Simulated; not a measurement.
## Geometry relaxation of HfSiO$_{4}$ (part 1 of 3)

- system: HfSiO$_{4}$ (P1, 36 atoms in the cell)
- method: DFT PBE, scalar-relativistic, plane waves, PAW, no spin polarisation

The structure derives from a Materials Project entry. It belongs to a series of runs on one base structure; here: the perfect supercell shaken and relaxed.

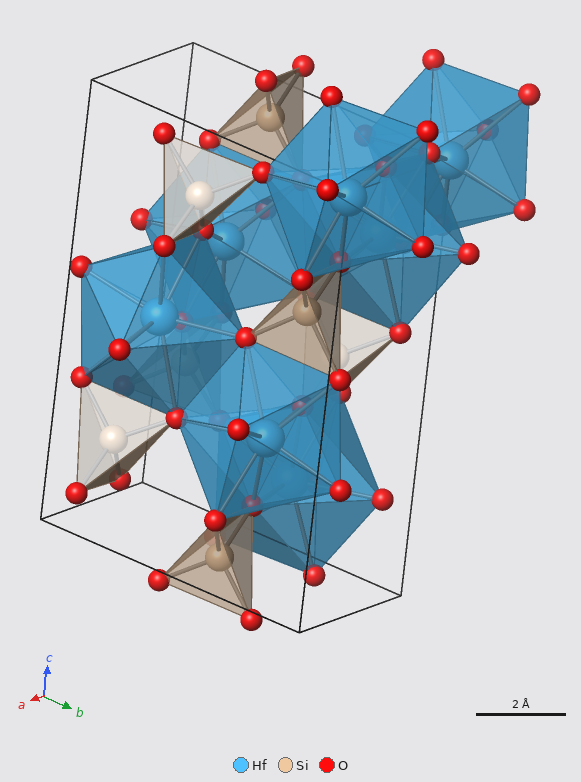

Figure 1. The input geometry (polyhedral view of the cell of the calculation, seen slightly off an axis; polyhedra are completed across the faces of the cell).

## Input file
```yaml
crystal:
  lattice:
    - [-6.6449050321, 0.0, 0.0]
    - [0.0, -6.6449050321, 0.0]
    - [3.3224525161, 3.3224525161, 9.0224221621]
  atoms:
    - { symbol: Hf, position: [0.6709923257, 0.6754855314, 0.3311409491] }
    - { symbol: Hf, position: [0.9982719097, -0.0065715271, -0.0116169295] }
    - { symbol: Hf, position: [0.3254224258, 0.3191862649, 0.6576634021] }
    - { symbol: Hf, position: [0.7365898943, 0.2564434983, 0.505272685] }
    - { symbol: Hf, position: [0.0746428017, 0.5699274139, 0.1583939921] }
    - { symbol: Hf, position: [0.4084816338, 0.9118262697, 0.8344666903] }
    - { symbol: Si, position: [0.2507821202, 0.7455104413, 0.4998587689] }
    - { symbol: Si, position: [0.5886141675, 0.0867984678, 0.1700121321] }
    - { symbol: Si, position: [0.9164591068, 0.4184764872, 0.8375000969] }
    - { symbol: Si, position: [0.830577426, 0.831475827, 0.6725198452] }
    - { symbol: Si, position: [0.1700371473, 0.1678294639, 0.3319593356] }
    - { symbol: Si, position: [0.5065884134, 0.4976158719, 0.0010441186] }
    - { symbol: O, position: [0.0942732147, 0.2921001663, 0.2233073452] }
    - { symbol: O, position: [0.4510895638, 0.6214594845, 0.8856833792] }
    - { symbol: O, position: [0.7670880418, 0.9586641795, 0.5443951749] }
    - { symbol: O, position: [0.002520571, 0.6904253348, 0.382188138] }
    - { symbol: O, position: [0.3435100636, 0.0392300147, 0.0457932076] }
    - { symbol: O, position: [0.671445819, 0.3559450756, 0.7225627921] }
    - { symbol: O, position: [0.3650260127, 0.6869897184, 0.3816373049] }
    - { symbol: O, position: [0.7100085046, 0.0169352783, 0.039481554] }
    - { symbol: O, position: [0.0381727097, 0.3523562688, 0.7156454309] }
    - { symbol: O, position: [0.7776353797, 0.5985975778, 0.5478246655] }
    - { symbol: O, position: [0.1052883267, 0.9287825259, 0.2091722449] }
    - { symbol: O, position: [0.4381833757, 0.260277616, 0.881557236] }
    - { symbol: O, position: [0.4102643977, 0.2262184283, 0.4583402867] }
    - { symbol: O, position: [0.7414888707, 0.550486186, 0.117564224] }
    - { symbol: O, position: [0.0933616625, 0.8935275493, 0.7832182328] }
    - { symbol: O, position: [0.3025871944, 0.6369681896, 0.6179639055] }
    - { symbol: O, position: [0.6388420224, 0.9613799576, 0.2828560921] }
    - { symbol: O, position: [0.9825712468, 0.2841283341, 0.9490252097] }
    - { symbol: O, position: [0.3057598206, 0.9953279097, 0.6228316864] }
    - { symbol: O, position: [0.6369114899, 0.3276634289, 0.2841355596] }
    - { symbol: O, position: [0.9781264796, 0.6637762067, 0.9581000961] }
    - { symbol: O, position: [0.7129683653, 0.8901558788, 0.7910040784] }
    - { symbol: O, position: [0.0396774379, 0.2323242029, 0.4492688696] }
    - { symbol: O, position: [0.3885463677, 0.5542575625, 0.1222433715] }
basis:
  ecutwfc: 420
  xc_grid: 2
kpoints:
  mp_grid: { grid: [2, 2, 2], shift: [0.0, 0.0, 0.0] }
hamiltonian:
  xc: pbe
scf:
  occupations: { method: gaussian, width: 0.02 }
output:
  forces: true
  stress: false
  eigenvalues: true
relax:
  adjacent_minimum: "off"
  f_tol: 0.03
  max_steps: 25
```

Run on 8 threads of Arm Neoverse V1, 24 GiB of memory available, shared host.

Launched with:
```bash
dft run input.yaml --threads 8 --pin off --max-ram 16384MiB --backend cpu --events-out ev --progress --plain --runs-dir out
```

## The program's output
```
Engine: dft, aarch64-unknown-linux-gnu
Pseudopotentials: kind: paw
Pseudopotential: Hf, paw, valence charge 26, recommended cutoff 420 eV (normal), Hf.paw
Pseudopotential: Si, paw, valence charge 4, recommended cutoff 420 eV (normal), Si.paw
Pseudopotential: O, paw, valence charge 6, recommended cutoff 420 eV (normal), O.paw
Functional definition: PBE
  parameter kappa = 0.804
  parameter beta = 0.06672455060314922
  exchange = pbe_x(kappa = kappa, mu = beta*pi^2/3)
  correlation = pbe_c(beta = beta)
Crystal: 36 atoms, lattice volume = 398.383 Å³
Basis set: ecut = 420 eV, 7671 PW (Γ), exchange–correlation on 90×90×144 points (8 copies of the dense FFT grid, shifted against one another)
Bands: 198, of which v1, the nominal top of the filled ones, is band 162 counted from 1 (161 counted from 0)
Symmetry: 1 space group operations
Space group: P1 (ITA 1), of the structure as read, at distance tolerance 7.4e-5 Å
k-points: 8
Non-local potential: Hf, projectors of the file, l = 0: 3, l = 1: 2, l = 2: 2, l = 3: 3
Non-local potential: Si, projectors of the file, l = 0: 2, l = 1: 2, l = 2: 2
Non-local potential: O, projectors of the file, l = 0: 2, l = 1: 2, l = 2: 1
PAW form: soft (Blöchl's): semilocal exchange-correlation on the pseudo side does not see the compensation charge
PAW one-centre angular grid: Hf, 590 points (default); XC on 64 Gauss nodes
PAW one-centre angular grid: Si, 110 points (default); XC on 64 Gauss nodes
PAW one-centre angular grid: O, 110 points (default); XC on 64 Gauss nodes
Initial density: superposition of atomic densities (neutral atoms: chi_scale 0, normalization atom), corrected by the library's trained network
Initial wavefunctions: pseudopotential atomic-orbital guess
Functional: x = pbe(κ = 0.804, μ = 0.2195149727645171), c = pbe(β = 0.06672455060314922)
SCF iter   1: F=—  HF=-111812.983473 eV  |F-HF|=—  |Δ(HF+E_count)|=         —  Δρ=2.22e-3  dr2=1.26e-2  ethr=1.77e-3  ⟨swp⟩=6.0  Hψ=5995  notcnv=0  defer=87
preconditioner: auto → Resta (q_TF=auto, 2.636 Å⁻¹)  ε∞=4.5  [insulator: Δε(μ)=4.948 eV  Ē_g=17.442 eV  σ=0.020 eV  W_gap=1.00  n_scr=118 (ndim 8)  ℏωp=32.9 eV  f_vac=0.051  D(μ)=0.00/eV (n_scr^D=0)  ε∞_Penn≈4.5]
SCF iter   2: F=—  HF=-111812.987925 eV  |F-HF|=—  |Δ(HF+E_count)|=   4.45e-3  Δρ=1.26e-3  dr2=3.55e-3  ethr=3.88e-6  ⟨swp⟩=2.0  Hψ=3122  notcnv=0  defer=232
SCF iter   3: F=—  HF=-111812.990276 eV  |F-HF|=—  |Δ(HF+E_count)|=   2.35e-3  Δρ=5.00e-4  dr2=9.47e-4  ethr=1.09e-6  ⟨swp⟩=2.0  Hψ=2498  notcnv=0  defer=232
SCF iter   4: F=—  HF=-111812.990272 eV  |F-HF|=—  |Δ(HF+E_count)|=   4.20e-6  Δρ=1.30e-4  dr2=1.01e-4  ethr=2.92e-7  ⟨swp⟩=2.0  Hψ=2447  notcnv=0  defer=232
iter 5 did not close the SCF: its close was put off for the readings that it lacked (scf_convergence_deferred on its scf_iter line)
SCF iter   5: F=-111812.990276 eV  HF=-111812.990278 eV  |F-HF|=2.16e-6  |Δ(HF+E_count)|=   6.39e-6  Δρ=6.44e-5  dr2=2.00e-5  ethr=3.12e-8  ⟨swp⟩=2.0  Hψ=2122  notcnv=0  defer=232
SCF iter   6: F=-111812.990280 eV  HF=-111812.990285 eV  |F-HF|=5.02e-6  |Δ(HF+E_count)|=   6.71e-6  Δρ=2.81e-5  dr2=2.60e-6  ethr=6.17e-9  ⟨swp⟩=9.2  Hψ=7368  notcnv=0
SCF 1 converged in 6 iterations: F = -111812.990280 eV  dr2 = 2.60e-6
  greatest PAW one-centre occupation: 0.999 electrons in one spin orbital (limit 2), on the Hf atom at site 5 (counted from 0), in its partial waves of l = 0
relax step   1: F+E_penalty+E_count = -111812.99028007 eV  Δ(F+E_penalty+E_count) = +0.000e0 eV  max|allowed force component| = 3.792e0 eV/Å  Δτ_max = 0.0000 Å  (6 SCF iters, dr2 threshold 2.25e-5 eV, accepted)
Initial density: handed on by an earlier stage of this run
Initial wavefunctions: those handed on with the density
iter 1 solved again at ethr=4.02e-4 eV; its pass at ethr=3.10e-3 eV (dr2=1.30e0 eV) is discarded
SCF iter   1: F=—  HF=-111814.968991 eV  |F-HF|=—  |Δ(HF+E_count)|=         —  Δρ=2.29e-2  dr2=1.30e0  ethr=4.02e-4  ⟨swp⟩=1.0  Hψ=5719  notcnv=0  defer=238
preconditioner: auto → Resta (q_TF=auto, 2.636 Å⁻¹)  ε∞=4.5  [insulator: Δε(μ)=5.028 eV  Ē_g=17.475 eV  σ=0.020 eV  W_gap=1.00  n_scr=118 (ndim 8)  ℏωp=32.9 eV  f_vac=0.055  D(μ)=0.00/eV (n_scr^D=0)  ε∞_Penn≈4.5]
SCF iter   2: F=—  HF=-111814.633301 eV  |F-HF|=—  |Δ(HF+E_count)|=   3.36e-1  Δρ=1.06e-2  dr2=2.32e-1  ethr=4.02e-4  ⟨swp⟩=3.1  Hψ=2664  notcnv=0  defer=238
SCF iter   3: F=—  HF=-111814.587598 eV  |F-HF|=—  |Δ(HF+E_count)|=   4.57e-2  Δρ=2.93e-3  dr2=1.93e-2  ethr=7.17e-5  ⟨swp⟩=3.2  Hψ=2690  notcnv=0  defer=239
SCF iter   4: F=—  HF=-111814.586977 eV  |F-HF|=—  |Δ(HF+E_count)|=   6.21e-4  Δρ=1.15e-3  dr2=4.03e-3  ethr=5.96e-6  ⟨swp⟩=2.0  Hψ=2899  notcnv=0  defer=239
SCF iter   5: F=—  HF=-111814.586610 eV  |F-HF|=—  |Δ(HF+E_count)|=   3.66e-4  Δρ=2.62e-4  dr2=3.29e-4  ethr=1.24e-6  ⟨swp⟩=2.0  Hψ=2620  notcnv=0  defer=239
SCF iter   6: F=—  HF=-111814.586629 eV  |F-HF|=—  |Δ(HF+E_count)|=   1.91e-5  Δρ=1.41e-4  dr2=8.52e-5  ethr=3.09e-8  ⟨swp⟩=10.4  Hψ=8520  notcnv=0
SCF iter   7: F=-111814.586628 eV  HF=-111814.586630 eV  |F-HF|=1.54e-6  |Δ(HF+E_count)|=   4.06e-7  Δρ=4.61e-5  dr2=9.85e-6  ethr=2.63e-8  ⟨swp⟩=6.0  Hψ=5654  notcnv=0
SCF 2 converged in 7 iterations: F = -111814.586628 eV  dr2 = 9.85e-6
  greatest PAW one-centre occupation: 0.999 electrons in one spin orbital (limit 2), on the Hf atom at site 0 (counted from 0), in its partial waves of l = 0
relax step   2: F+E_penalty+E_count = -111814.58662815 eV  Δ(F+E_penalty+E_count) = -1.596e0 eV  max|allowed force component| = 2.312e0 eV/Å  Δτ_max = 0.1446 Å  (7 SCF iters, dr2 threshold 1.00e-4 eV, accepted)
SCF iter   1: F=—  HF=-111815.337165 eV  |F-HF|=—  |Δ(HF+E_count)|=         —  Δρ=1.29e-2  dr2=4.85e-1  ethr=1.65e-3  ⟨swp⟩=4.0  Hψ=3381  notcnv=0  defer=241
preconditioner: auto → Resta (q_TF=auto, 2.636 Å⁻¹)  ε∞=4.5  [insulator: Δε(μ)=5.264 eV  Ē_g=17.494 eV  σ=0.020 eV  W_gap=1.00  n_scr=118 (ndim 8)  ℏωp=32.9 eV  f_vac=0.054  D(μ)=0.00/eV (n_scr^D=0)  ε∞_Penn≈4.5]
SCF iter   2: F=—  HF=-111815.213742 eV  |F-HF|=—  |Δ(HF+E_count)|=   1.23e-1  Δρ=6.08e-3  dr2=1.01e-1  ethr=1.50e-4  ⟨swp⟩=3.1  Hψ=3039  notcnv=0  defer=239
SCF iter   3: F=—  HF=-111815.191678 eV  |F-HF|=—  |Δ(HF+E_count)|=   2.21e-2  Δρ=1.76e-3  dr2=8.95e-3  ethr=3.10e-5  ⟨swp⟩=3.2  Hψ=2693  notcnv=0  defer=239
SCF iter   4: F=—  HF=-111815.190291 eV  |F-HF|=—  |Δ(HF+E_count)|=   1.39e-3  Δρ=6.59e-4  dr2=1.53e-3  ethr=2.76e-6  ⟨swp⟩=2.0  Hψ=2525  notcnv=0  defer=239
SCF iter   5: F=—  HF=-111815.190166 eV  |F-HF|=—  |Δ(HF+E_count)|=   1.25e-4  Δρ=1.56e-4  dr2=1.24e-4  ethr=4.72e-7  ⟨swp⟩=2.0  Hψ=2327  notcnv=0  defer=239
SCF iter   6: F=-111815.190161 eV  HF=-111815.190202 eV  |F-HF|=4.08e-5  |Δ(HF+E_count)|=   3.58e-5  Δρ=8.60e-5  dr2=3.11e-5  ethr=3.09e-8  ⟨swp⟩=10.6  Hψ=7998  notcnv=0
SCF 3 converged in 6 iterations: F = -111815.190161 eV  dr2 = 3.11e-5
  greatest PAW one-centre occupation: 0.999 electrons in one spin orbital (limit 2), on the Hf atom at site 4 (counted from 0), in its partial waves of l = 0
relax step   3: F+E_penalty+E_count = -111815.19016114 eV  Δ(F+E_penalty+E_count) = -6.035e-1 eV  max|allowed force component| = 3.443e-2 eV/Å  Δτ_max = 0.0971 Å  (6 SCF iters, dr2 threshold 1.00e-4 eV, accepted)
iter 1 solved again at ethr=9.62e-9 eV; its pass at ethr=3.10e-3 eV (dr2=3.12e-5 eV) is discarded
SCF iter   1: F=—  HF=-111815.190798 eV  |F-HF|=—  |Δ(HF+E_count)|=         —  Δρ=8.61e-5  dr2=3.12e-5  ethr=9.62e-9  ⟨swp⟩=1.0  Hψ=3712  notcnv=0
preconditioner: auto → Resta (q_TF=auto, 2.636 Å⁻¹)  ε∞=4.5  [insulator: Δε(μ)=5.316 eV  Ē_g=17.483 eV  σ=0.020 eV  W_gap=1.00  n_scr=118 (ndim 8)  ℏωp=32.9 eV  f_vac=0.054  D(μ)=0.00/eV (n_scr^D=0)  ε∞_Penn≈4.5]
SCF iter   2: F=—  HF=-111815.190192 eV  |F-HF|=—  |Δ(HF+E_count)|=   6.06e-4  Δρ=4.55e-5  dr2=1.12e-5  ethr=9.62e-9  ⟨swp⟩=2.0  Hψ=2639  notcnv=0
SCF iter   3: F=—  HF=-111815.190193 eV  |F-HF|=—  |Δ(HF+E_count)|=   1.25e-6  Δρ=3.14e-5  dr2=6.09e-6  ethr=3.47e-9  ⟨swp⟩=2.0  Hψ=1985  notcnv=0
SCF iter   4: F=—  HF=-111815.190196 eV  |F-HF|=—  |Δ(HF+E_count)|=   3.51e-6  Δρ=2.02e-5  dr2=1.58e-6  ethr=1.88e-9  ⟨swp⟩=2.0  Hψ=2442  notcnv=0
SCF iter   5: F=-111815.190197 eV  HF=-111815.190197 eV  |F-HF|=1.04e-8  |Δ(HF+E_count)|=   1.20e-7  Δρ=3.42e-6  dr2=4.57e-8  ethr=3.09e-11  ⟨swp⟩=5.0  Hψ=7421  notcnv=0
SCF 4 converged in 5 iterations: F = -111815.190197 eV  dr2 = 4.57e-8
relax step   4: F+E_penalty+E_count = -111815.19019652 eV  Δ(F+E_penalty+E_count) = -3.539e-5 eV  max|allowed force component| = 3.513e-2 eV/Å  Δτ_max = 0.0000 Å  (5 SCF iters, accepted)
SCF iter   1: F=—  HF=-111815.191389 eV  |F-HF|=—  |Δ(HF+E_count)|=         —  Δρ=4.61e-4  dr2=5.44e-4  ethr=2.64e-6  ⟨swp⟩=2.0  Hψ=3040  notcnv=0  defer=239
preconditioner: auto → Resta (q_TF=auto, 2.636 Å⁻¹)  ε∞=4.5  [insulator: Δε(μ)=5.319 eV  Ē_g=17.484 eV  σ=0.020 eV  W_gap=1.00  n_scr=118 (ndim 8)  ℏωp=32.9 eV  f_vac=0.054  D(μ)=0.00/eV (n_scr^D=0)  ε∞_Penn≈4.5]
SCF iter   2: F=—  HF=-111815.191259 eV  |F-HF|=—  |Δ(HF+E_count)|=   1.30e-4  Δρ=2.28e-4  dr2=1.21e-4  ethr=1.68e-7  ⟨swp⟩=1.2  Hψ=1826  notcnv=0  defer=239
SCF iter   3: F=—  HF=-111815.191233 eV  |F-HF|=—  |Δ(HF+E_count)|=   2.63e-5  Δρ=6.48e-5  dr2=1.21e-5  ethr=3.75e-8  ⟨swp⟩=2.0  Hψ=2581  notcnv=0  defer=239
SCF iter   4: F=—  HF=-111815.190740 eV  |F-HF|=—  |Δ(HF+E_count)|=   4.92e-4  Δρ=2.44e-5  dr2=1.82e-6  ethr=3.73e-9  ⟨swp⟩=2.0  Hψ=2593  notcnv=0  defer=239
SCF iter   5: F=—  HF=-111815.190740 eV  |F-HF|=—  |Δ(HF+E_count)|=   1.30e-7  Δρ=5.69e-6  dr2=1.14e-7  ethr=5.62e-10  ⟨swp⟩=2.0  Hψ=2393  notcnv=0  defer=239
SCF iter   6: F=-111815.190740 eV  HF=-111815.190740 eV  |F-HF|=6.62e-8  |Δ(HF+E_count)|=   7.74e-8  Δρ=3.15e-6  dr2=3.34e-8  ethr=3.09e-11  ⟨swp⟩=9.1  Hψ=6813  notcnv=0
SCF 5 converged in 6 iterations: F = -111815.190740 eV  dr2 = 3.34e-8
relax step   5: F+E_penalty+E_count = -111815.19074025 eV  Δ(F+E_penalty+E_count) = -5.437e-4 eV  max|allowed force component| = 1.269e-3 eV/Å  Δτ_max = 0.0042 Å  (6 SCF iters, accepted)
```

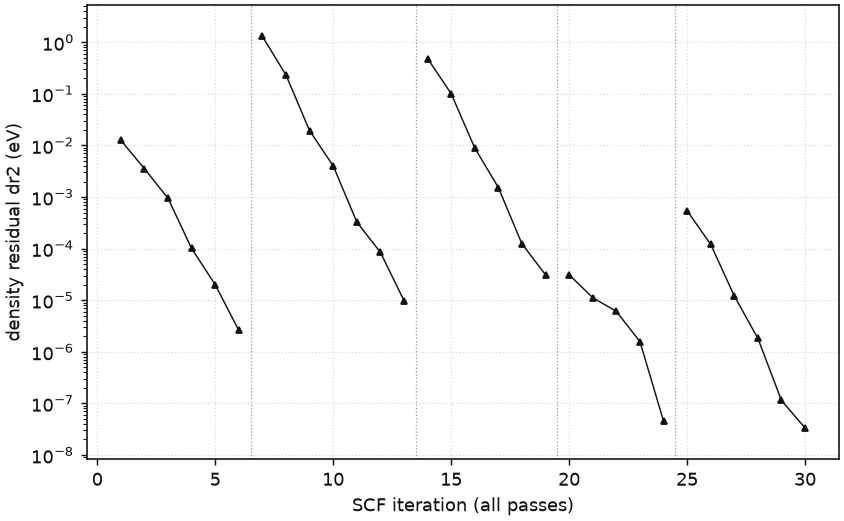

Figure 2. Convergence of the self-consistent field: density residual dr2 against the SCF iteration. The dotted lines part the SCF passes of the relaxation: geometry steps, rejected trials and re-solves on a re-selected basis. The 5 passes take 5 to 7 iterations each, 30 in all.

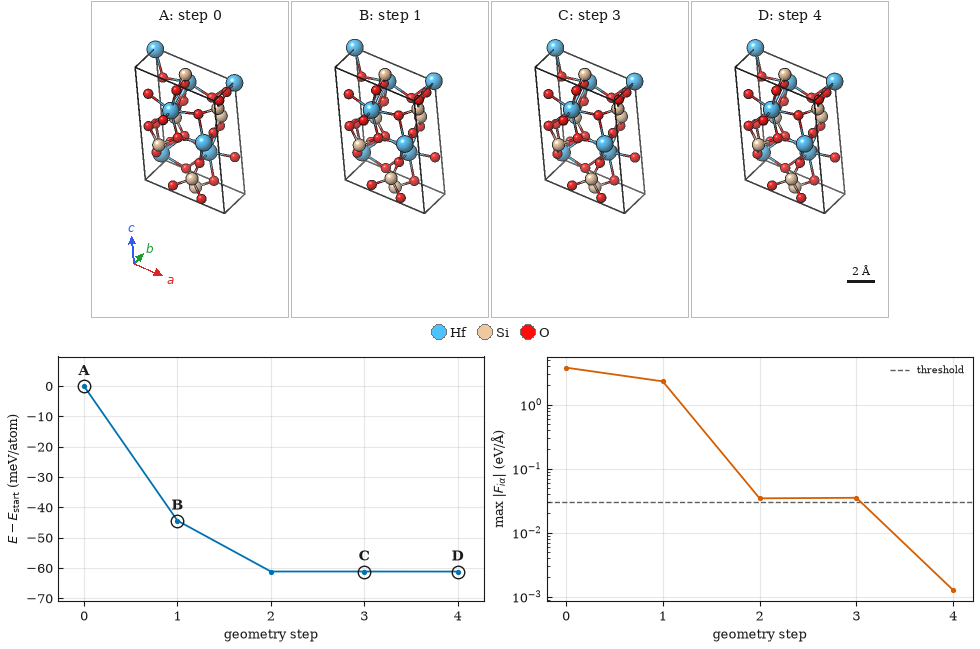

Figure 3. Frames of the relaxation (ball-and-stick view of the cell of the calculation, seen slightly off an axis) above the curves, on which the letters mark them (the first geometry is step 0 here and step 1 in the log).

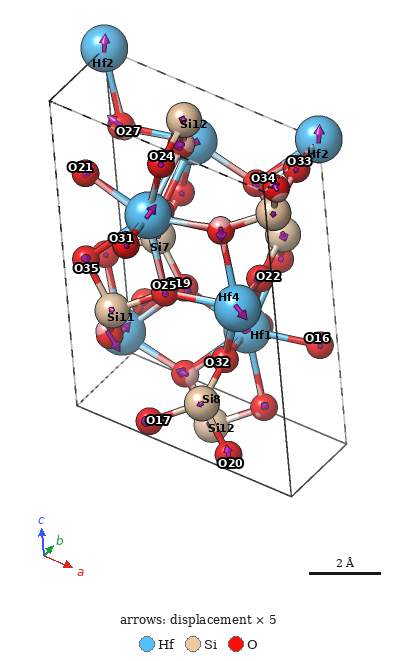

Figure 4. Start (faint) and end (solid) with the displacements as pink arrows, magnified 5 times (ball-and-stick view of the cell of the calculation, seen slightly off an axis). The largest move is that of O13, 0.15 Å. Largest moves by element: O 0.15 Å, Hf 0.11 Å, Si 0.07 Å. The cell doesn't change. Among the contacts that change: Hf2–O13 2.442 → 2.277 Å, Hf6–O27 1.979 → 2.139 Å, Hf3–O28 2.272 → 2.139 Å, Hf3–O14 2.409 → 2.277 Å. Among the angles that change: Hf2–O27–Si10 90.6° → 99.1°, Hf6–O27–Si10 157.4° → 149.6°, Hf2–O13–Hf5 103.6° → 111.3°. The space group (tolerance 0.01 Å) goes from P1 (No. 1) to I4_1/amd (No. 141). After 4 geometry steps the energy has fallen by 61.1 meV per atom. The largest force component goes from 3.8 to 0.0013 eV/Å. (Atoms are counted from 1 in the order of the input.)

Time and hardware: the PBE relaxation behind this (36 atoms in its input) took 36 s of wall time on 8 threads of Arm Neoverse V1. The machine was shared, so the time is rough. The program was a development build.
